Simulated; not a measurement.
# Relaxation around La on the Ca site in CaO

La on the Ca site in CaO, a crystal with space group Fm3̄m: neutral, in a supercell of 54 atoms whose total spin moment was set to 1 μB. The atoms were relaxed with r²SCAN.

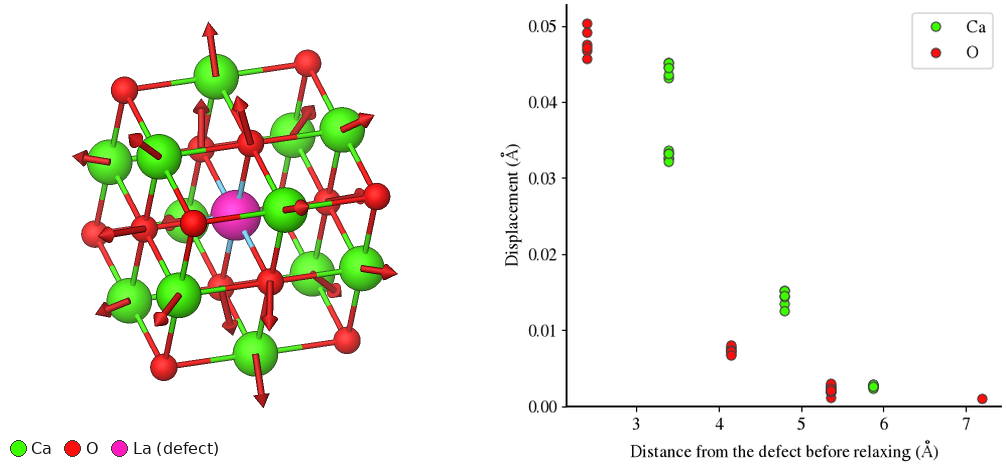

Left: the surroundings of the defect before relaxing, with arrows 30 times as long as the displacements. Right: how far each other atom moves.

The nearest neighbours of the La atom are six O. Their distance from it grows from 2.40 to 2.44 Å on average. The largest displacement of another atom is 0.05 Å; beyond 5.1 Å, half the shortest distance between a defect and its periodic image, no atom moves by more than 0.01 Å.

The run (relaxation of atoms, r2SCAN, spin-polarised, Ca26LaO27, 54 atoms, k-mesh 1×1×1, cutoff 500 eV) took 3.9 min on 4 threads of Arm Neoverse V2, shared host.
